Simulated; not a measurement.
**C₂H₄: single-point calculation**

C₂H₄, computed with RKS PBE-D4/def2-TZVPPD.

The input adds 5 ghost centres (basis functions without nuclei or electrons, not drawn) at the places of a partner molecule, so the energy is that in the basis of the pair. The geometry: rigid move from PBE0-D4/def2-TZVP.

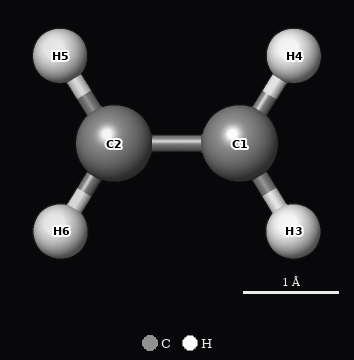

The structure as given in the input (ball-and-stick view, seen on its broad side; atoms are numbered from 1 in the order of the input). Bond lengths as drawn: C–C 1.32 Å and C–H 1.08 Å.

Input file
```yaml
crystal:
  periodic: [false, false, false]
  atoms:
    - {symbol: C, position_ang: [-0.223666, -0.858741, -1.515202]}
    - {symbol: C, position_ang: [-0.199252, 0.453962, -1.684895]}
    - {symbol: H, position_ang: [-1.012574, -1.340871, -0.947996]}
    - {symbol: H, position_ang: [0.540798, -1.502478, -1.937373]}
    - {symbol: H, position_ang: [0.586366, 0.940927, -2.252997]}
    - {symbol: H, position_ang: [-0.967454, 1.092981, -1.262826]}
basis:
  gaussian:
    orbitals: "def2-TZVPPD.json"
    ghost_atoms:
      - {symbol: Si, position_ang: [0.320440, 0.265287, 2.101464]}
      - {symbol: F, position_ang: [-1.231055, 0.231821, 1.702072]}
      - {symbol: H, position_ang: [0.943045, -1.021493, 1.716219]}
      - {symbol: H, position_ang: [0.392289, 0.452315, 3.571501]}
      - {symbol: H, position_ang: [0.970218, 1.399796, 1.406760]}
hamiltonian: {xc: pbe, dispersion: d4}
```

Machine: 4 threads of Intel Xeon, 31 GiB of memory available, shared host.

Command:
```bash
dft run in.yaml --threads 4 --pin off --events-out ev --progress --plain --max-ram 9574MiB
```

The program's output
```
Functional definition: PBE
  name "PBE"
  cite "Perdew, Burke & Ernzerhof, Phys. Rev. Lett. 77, 3865 (1996) doi:10.1103/PhysRevLett.77.3865"
  parent pbe
  parameter kappa = 0.804
  parameter beta = 0.06672455060314922
  exchange = pbe_x(kappa = kappa, mu = beta*pi^2/3)
  correlation = pbe_c(beta = beta)
1234 factors; their error is unknown
mean field evaluation 1: about -2128.1781 eV, gradient 5.7e1 eV
mean field evaluation 2: about -2116.3133 eV, gradient 8.4e1 eV
mean field evaluation 4: about -2136.1632 eV, gradient 9.1e-1 eV
mean field evaluation 8: about -2136.1452 eV, gradient 5.1e-1 eV
mean field evaluation 16: about -2136.1455 eV, gradient 1.8e-5 eV
mean field -2136.14553720 eV, -78.5019005608 hartree, gradient 1.8e-5 eV, S^2 0.000000; 0 other end points of the search recorded, 0 dependent functions left out
reference -2136.14557944 eV, -78.5019021131 hartree; 8, 8 occupied and 273, 273 virtual orbitals, 1234 factors
Total energy: -2136.19749883 eV, -78.5038101155 hartree
```

Results in brief

- outcome: converged
- total energy: −2136.1975 eV
- mean-field energy: −2136.1456 eV
- dispersion energy: −0.0519 eV
- SCF solution under orbital rotations: stable
- wall time: 0.9 s (CPU time 3 s)
- peak memory: 0.63 GiB
